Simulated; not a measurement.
# SnS: electron bands

Herzenbergite (SnS) (space group Cmcm, No. 63), with a = 4.148 Å, b = 11.480 Å and c = 4.177 Å. The plot shows bands taken from a PBEsol calculation by the program (a plane-wave cutoff of 420 eV and 8 × 8 × 8 k-points). Dots are the computed points. Zero is the top of the valence band.

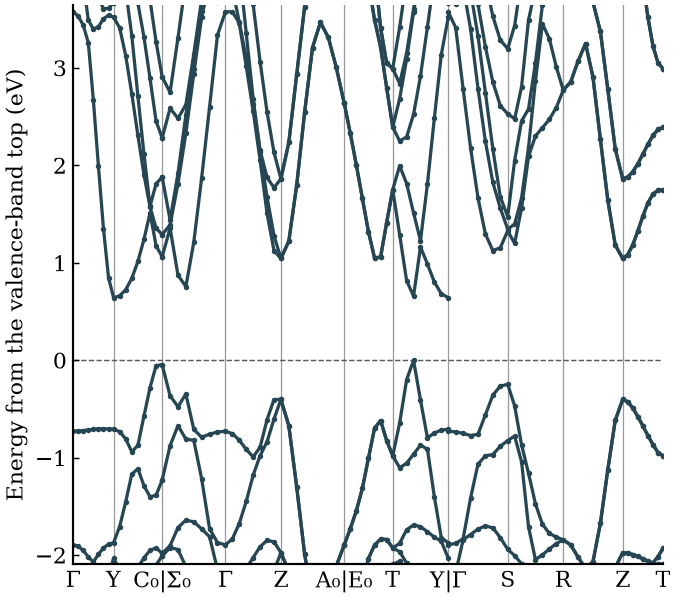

On the lines shown, the highest filled state is between T and Y (about 38 % of the way from T), the lowest empty one at Y. That makes an indirect gap of 0.64 eV. Vertical transitions start at 0.66 eV, between T and Y (about 38 % of the way from T). No spin–orbit coupling is included, which for Sn changes the bands noticeably.

| point | highest filled (eV) | lowest empty (eV) | difference (eV) |
| --- | --- | --- | --- |
| Γ | −0.73 | 3.58 | 4.30 |
| Y | −0.71 | 0.64 | 1.35 |
| C₀ | −0.05 | 1.06 | 1.11 |
| Σ₀ | −0.05 | 1.06 | 1.11 |
| Z | −0.40 | 1.05 | 1.45 |
| A₀ | −1.90 | 2.64 | 4.54 |
| E₀ | −1.90 | 2.64 | 4.54 |
| T | −0.98 | 1.75 | 2.73 |
| S | −0.25 | 1.33 | 1.58 |

Wall times of the underlying runs (PBEsol, SnS, 4 atoms, k-mesh 8×8×8, cutoff 420 eV), all on 2 threads of AMD EPYC 7R43 (Zen 3), shared host:

| run | dense mesh | wall time |
| --- | --- | --- |
| relaxation of atoms | – | 29 s |
| SCF, dense-mesh levels and bands, from a saved state | 14×14×12 | 43 s |
